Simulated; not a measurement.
# CH5SSb: a spread of methods and bases

How do the results and run time of CH5SSb respond when the settings are drawn wide?

Computed with an electronic-structure code, Gaussian basis. Level: the settings change from run to run.

## (1) The relaxed structure

The structure was relaxed beforehand with PBE0-D4 in a triple-zeta def2 set. Sb takes a core potential in def2 sets; no spin-orbit term is included.

SMILES `S[CH2][SbH2]`, 8 atoms, charge 0, spin multiplicity 1.

Atoms are counted from 1 here; the program's logs count them from 0.

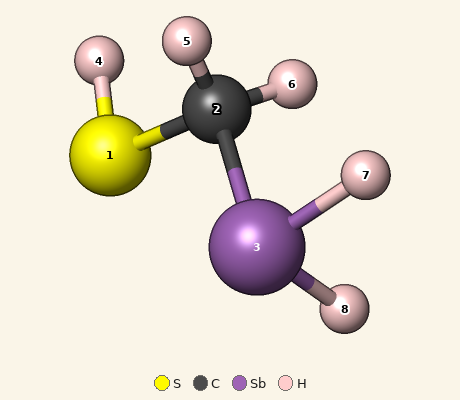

The structure; sulfur yellow, carbon dark grey, antimony purple, hydrogen pink; atoms are numbered from 1 in the order of the file.

## (2) wB97X/def2-mTZVPP

This run has atoms shaken by 0.15 Å.

in.yaml reads:

```yaml
crystal:
  periodic: [false, false, false]
  atoms:
    - {symbol: S, position_ang: [-1.619619, 0.413947, 0.166016]}
    - {symbol: C, position_ang: [-0.296918, 0.526362, 0.067978]}
    - {symbol: Sb, position_ang: [0.900574, -0.825370, 1.324965]}
    - {symbol: H, position_ang: [-2.094119, 1.426131, -0.896532]}
    - {symbol: H, position_ang: [0.485930, 1.418633, 0.325006]}
    - {symbol: H, position_ang: [-0.083789, 0.255110, -1.039931]}
    - {symbol: H, position_ang: [2.317343, -0.849908, 0.567783]}
    - {symbol: H, position_ang: [0.519656, -2.132842, 0.142113]}
basis:
  gaussian: {orbitals: def2-mTZVPP}
hamiltonian: {xc: {name: wB97X}}
output: {forces: true}
```

The run is started by

```console
$ dft run in.yaml --threads 2 --pin off --events-out ev --progress --plain --max-ram 4352MiB
```

Standard output:

```text
Functional definition: wB97X
  name "wB97X"
  cite "Chai & Head-Gordon, J. Chem. Phys. 128, 084106 (2008) doi:10.1063/1.2834918"
  cite "Becke, J. Chem. Phys. 107, 8554 (1997) doi:10.1063/1.475007"
  parameter omega = 0.3/bohr
  parameter cx = 0.157706
  parameter cx1 = 0.726479
  parameter cx2 = 1.04760
  parameter cx3 = -5.70635
  parameter cx4 = 13.2794
  parameter css1 = -4.33879
  parameter css2 = 18.2308
  parameter css3 = -31.7430
  parameter css4 = 17.2901
  parameter cos1 = 2.37031
  parameter cos2 = -11.3995
  parameter cos3 = 6.58405
  parameter cos4 = -3.78132
  # The coefficients of nought are those of the uniform gas.
  exchange = spin_sum(e_x_unif_sr(omega)*poly(b97_u_x, 1 - cx, cx1, cx2, cx3, cx4)) + cx*exact_x_sr(omega)
      + exact_x_lr(omega)
  correlation = spin_sum(e_c_pw_same_spin*poly(b97_u_same, 1, css1, css2, css3, css4))
      + integral(e_c_pw_opposite_spin*poly(b97_u_opposite, 1, cos1, cos2, cos3, cos4))
1068 factors; integrals over basis functions are off by at most 1.0e-3 eV
260 factors; integrals over basis functions are off by at most 9.4e-6 eV
mean field evaluation 1: about -18482.7123 eV, gradient 3.4e1 eV
mean field evaluation 2: about -18482.9435 eV, gradient 3.2e1 eV
mean field evaluation 4: about -18485.4219 eV, gradient 5.3e-1 eV
mean field evaluation 8: about -18485.4757 eV, gradient 6.0e-2 eV
mean field evaluation 16: about -18485.4757 eV, gradient 3.0e-4 eV
mean field -18485.47570963 eV, -679.3287024235 hartree, gradient 3.1e-5 eV, S^2 0.000000; 0 other end points of the search recorded, 0 dependent functions left out
the calculation of the forces begins
reference -18485.47567596 eV, -679.3287011862 hartree; 25, 25 occupied and 82, 82 virtual orbitals, 1068 factors
Total energy: -18485.47567596 eV, -679.3287011862 hartree
Atom 0 at    -1.619619     0.413947     0.166016 Å, force   -33.752329     0.156093     2.240958 eV/Å
Atom 1 at    -0.296918     0.526362     0.067978 Å, force    34.179687     2.878645    -5.413530 eV/Å
Atom 2 at     0.900574    -0.825370     1.324965 Å, force    -2.064813    -1.987554    -0.029513 eV/Å
Atom 3 at    -2.094119     1.426131    -0.896532 Å, force     0.408271    -1.808001     1.902978 eV/Å
Atom 4 at     0.485930     1.418633     0.325006 Å, force    -2.176849    -0.794490    -0.440936 eV/Å
Atom 5 at    -0.083789     0.255110    -1.039931 Å, force     1.789790     0.412910     1.566937 eV/Å
Atom 6 at     2.317343    -0.849908     0.567783 Å, force     1.581740     0.664480    -0.978028 eV/Å
Atom 7 at     0.519656    -2.132842     0.142113 Å, force     0.034503     0.477917     1.151133 eV/Å
Dipole moment:     0.401495     0.090922    -0.073088 e Å
```

Wall time 6.5 s (2 threads of Arm Neoverse V1, shared host); peak memory 0.28 GiB.

Largest force 34.725 eV/Å, dipole 2.01 D.

## (3) B97M-V/def2-TZVPP

Set apart from the defaults: high accuracy.

in.yaml reads:

```yaml
crystal:
  periodic: [false, false, false]
  atoms:
    - {symbol: S, position_ang: [-1.883842, 0.341960, -0.056003]}
    - {symbol: C, position_ang: [-0.090968, 0.479160, -0.135384]}
    - {symbol: Sb, position_ang: [0.764195, -0.992840, 1.225486]}
    - {symbol: H, position_ang: [-2.189759, 1.302867, -0.945316]}
    - {symbol: H, position_ang: [0.245553, 1.457778, 0.207460]}
    - {symbol: H, position_ang: [0.283555, 0.284867, -1.138265]}
    - {symbol: H, position_ang: [2.353194, -0.659091, 0.683910]}
    - {symbol: H, position_ang: [0.610272, -2.271700, 0.102211]}
basis:
  gaussian: {orbitals: def2-TZVPP}
hamiltonian: {xc: {name: B97M-V}}
accuracy: high
output: {forces: true}
```

Same command.

Standard output:

```text
Functional definition: B97M-V
  name "B97M-V"
  cite "Mardirossian & Head-Gordon, J. Chem. Phys. 142, 074111 (2015) doi:10.1063/1.4907719"
  cite "Becke, J. Chem. Phys. 107, 8554 (1997) doi:10.1063/1.475007"
  cite "Vydrov & Van Voorhis, J. Chem. Phys. 133, 244103 (2010) doi:10.1063/1.3521275"
  # Of w^i u^j: cxij and so on, Table III.
  parameter cx00 = 1.000
  parameter cx01 = 1.308
  parameter cx02 = 1.901
  parameter cx10 = 0.416
  parameter cx11 = 3.070
  parameter css00 = 1.000
  parameter css02 = -1.855
  parameter css10 = -5.668
  parameter css32 = -20.497
  parameter css42 = -20.364
  parameter cos00 = 1.000
  parameter cos01 = 1.573
  parameter cos03 = -6.298
  parameter cos10 = 2.535
  parameter cos32 = -6.427
  parameter b = 6.0
  parameter c = 0.01
  gx(w, u) = cx00 + cx01*u + cx02*u^2 + (cx10 + cx11*u)*w
  gss(w, u) = css00 + css02*u^2 + css10*w + (css32*w^3 + css42*w^4)*u^2
  gos(w, u) = cos00 + cos01*u + cos03*u^3 + cos10*w + cos32*w^3*u^2
  exchange = spin_sum(e_x_unif_s*gx(b97_w, b97_u_x))
  correlation = spin_sum(e_c_pw_mod_same_spin*gss(b97_w, b97_u_same))
      + integral(e_c_pw_mod_opposite_spin*gos(b97_w_opposite, b97_u_opposite)) + vv10(b, c)
3526 factors; integrals over basis functions are off by at most 5.8e-9 eV
mean field evaluation 1: about -18482.8877 eV, gradient 4.9e1 eV
mean field evaluation 2: about -18467.9631 eV, gradient 8.4e1 eV
mean field evaluation 4: about -18489.0258 eV, gradient 4.7e0 eV
mean field evaluation 8: about -18489.0593 eV, gradient 9.3e-2 eV
mean field evaluation 16: about -18489.0594 eV, gradient 8.9e-5 eV
mean field -18489.05936193 eV, -679.4603992165 hartree, gradient 4.6e-8 eV, S^2 0.000000; 0 other end points of the search recorded, 0 dependent functions left out
the calculation of the forces begins
reference -18489.05936791 eV, -679.4603994362 hartree; 25, 25 occupied and 168, 168 virtual orbitals, 3526 factors
Total energy: -18489.05936791 eV, -679.4603994362 hartree
Atom 0 at    -1.883842     0.341960    -0.056003 Å, force    -0.008078     0.091970    -0.083296 eV/Å
Atom 1 at    -0.090968     0.479160    -0.135384 Å, force     0.092012     0.123132    -0.106514 eV/Å
Atom 2 at     0.764195    -0.992840     1.225486 Å, force    -0.070068     0.012818     0.145066 eV/Å
Atom 3 at    -2.189759     1.302867    -0.945316 Å, force     0.000384    -0.076156     0.069291 eV/Å
Atom 4 at     0.245553     1.457778     0.207460 Å, force    -0.051527    -0.152932    -0.094147 eV/Å
Atom 5 at     0.283555     0.284867    -1.138265 Å, force    -0.060017     0.068947     0.173171 eV/Å
Atom 6 at     2.353194    -0.659091     0.683910 Å, force     0.114692     0.028901    -0.030100 eV/Å
Atom 7 at     0.610272    -2.271700     0.102211 Å, force    -0.017397    -0.096680    -0.073471 eV/Å
Dipole moment:     0.190632     0.186896    -0.080002 e Å
```

Run time: 74 s. Hardware: 2 threads of Arm Neoverse V1, shared host; peak memory 1.2 GiB.

Largest force 0.196 eV/Å, dipole 1.34 D.

## (4) B2PLYP/x2c-TZVPPall

in.yaml: that of step 3 with these lines changed.

```diff
@@ -12,5 +12,3 @@
 basis:
-  gaussian: {orbitals: def2-TZVPP}
-hamiltonian: {xc: {name: B97M-V}}
-accuracy: high
-output: {forces: true}
+  gaussian: {orbitals: x2c-TZVPPall}
+hamiltonian: {xc: {name: B2PLYP}}
```

The command is unchanged.

Standard output:

```text
Functional definition: B2PLYP
  name "B2PLYP"
  cite "Grimme, J. Chem. Phys. 124, 034108 (2006) doi:10.1063/1.2148954"
  cite "Becke, Phys. Rev. A 38, 3098 (1988) doi:10.1103/PhysRevA.38.3098"
  cite "Lee, Yang & Parr, Phys. Rev. B 37, 785 (1988) doi:10.1103/PhysRevB.37.785"
  parameter a = 0.53
  parameter c = 0.27
  exchange = (1 - a)*b88_x + a*exact_x
  correlation = (1 - c)*lyp_c + c*(mp2_os + mp2_ss)
1382 factors; integrals over basis functions are off by at most 1.1e-3 eV
mean field evaluation 1: about -188308.4291 eV, gradient 3.2e1 eV
mean field evaluation 2: about -188308.4763 eV, gradient 3.2e1 eV
mean field evaluation 4: about -188310.8651 eV, gradient 4.0e0 eV
mean field evaluation 8: about -188310.8979 eV, gradient 7.1e-2 eV
mean field evaluation 16: about -188310.8979 eV, gradient 1.9e-5 eV
mean field -188310.89790100 eV, -6920.2978561507 hartree, gradient 6.5e-6 eV, S^2 0.000000; 0 other end points of the search recorded, 0 dependent functions left out
24 core orbitals not correlated: weight in the atoms' cores, before any rotation towards them, 1.000 or more for the frozen orbitals, at most 0.000 for the correlated occupied ones
reference -188310.89806253 eV, -6920.2978620869 hartree; 15, 15 occupied and 164, 164 virtual orbitals, 1382 factors
second order -24.10444912 eV of doubles, -0.00000000 eV of singles
Total energy: -188317.40626380 eV, -6920.5370340719 hartree
Relativity: scalar
```

It took 9 s on 2 threads of Arm Neoverse V1, shared host; peak memory 0.52 GiB.

## (5) BHLYP/def2-TZVP

This run has coordinates scaled by 1.05.

in.yaml reads:

```yaml
crystal:
  periodic: [false, false, false]
  atoms:
    - {symbol: S, position_ang: [-1.978034, 0.359058, -0.058803]}
    - {symbol: C, position_ang: [-0.095516, 0.503118, -0.142153]}
    - {symbol: Sb, position_ang: [0.802405, -1.042482, 1.286760]}
    - {symbol: H, position_ang: [-2.299247, 1.368010, -0.992582]}
    - {symbol: H, position_ang: [0.257830, 1.530667, 0.217833]}
    - {symbol: H, position_ang: [0.297733, 0.299110, -1.195178]}
    - {symbol: H, position_ang: [2.470853, -0.692046, 0.718106]}
    - {symbol: H, position_ang: [0.640786, -2.385285, 0.107322]}
basis:
  gaussian: {orbitals: def2-TZVP}
hamiltonian: {xc: {name: BHLYP}}
output: {forces: true}
```

The command is unchanged.

Standard output:

```text
Functional definition: BHLYP
  name "BHLYP"
  cite "Becke, J. Chem. Phys. 98, 1372 (1993) doi:10.1063/1.464304"
  cite "Becke, Phys. Rev. A 38, 3098 (1988) doi:10.1103/PhysRevA.38.3098"
  cite "Lee, Yang & Parr, Phys. Rev. B 37, 785 (1988) doi:10.1103/PhysRevB.37.785"
  parameter a = 0.5
  exchange = (1 - a)*b88_x + a*exact_x
  correlation = lyp_c
1205 factors; their error is unknown
mean field evaluation 1: about -18485.8038 eV, gradient 3.1e1 eV
mean field evaluation 2: about -18484.7360 eV, gradient 3.6e1 eV
mean field evaluation 4: about -18488.1848 eV, gradient 1.2e0 eV
mean field evaluation 8: about -18488.5815 eV, gradient 9.5e-1 eV
mean field evaluation 16: about -18488.5823 eV, gradient 1.9e-4 eV
mean field -18488.58230005 eV, -679.4428675157 hartree, gradient 2.8e-5 eV, S^2 0.000000; 0 other end points of the search recorded, 0 dependent functions left out
the calculation of the forces begins
reference -18488.58247943 eV, -679.4428741078 hartree; 25, 25 occupied and 123, 123 virtual orbitals, 1205 factors
Total energy: -18488.58247943 eV, -679.4428741078 hartree
Atom 0 at    -1.978034     0.359058    -0.058803 Å, force     1.190182     1.381663    -1.232761 eV/Å
Atom 1 at    -0.095516     0.503118    -0.142153 Å, force     0.325397     0.415217    -0.328976 eV/Å
Atom 2 at     0.802405    -1.042482     1.286760 Å, force     0.476349     0.151322    -1.905014 eV/Å
Atom 3 at    -2.299247     1.368010    -0.992582 Å, force     0.437709    -1.251819     1.162606 eV/Å
Atom 4 at     0.257830     1.530667     0.217833 Å, force    -0.686554    -1.710901    -0.615694 eV/Å
Atom 5 at     0.297733     0.299110    -1.195178 Å, force    -0.756549     0.346178     1.775500 eV/Å
Atom 6 at     2.470853    -0.692046     0.718106 Å, force    -1.090056    -0.215137     0.368252 eV/Å
Atom 7 at     0.640786    -2.385285     0.107322 Å, force     0.103523     0.883476     0.776086 eV/Å
Dipole moment:     0.211013     0.164430    -0.039329 e Å
```

It took 3.4 s on 2 threads of Arm Neoverse V1, shared host; peak memory 0.33 GiB.

Largest force 2.201 eV/Å, dipole 1.30 D.

(Continued in part 2 of 2.)
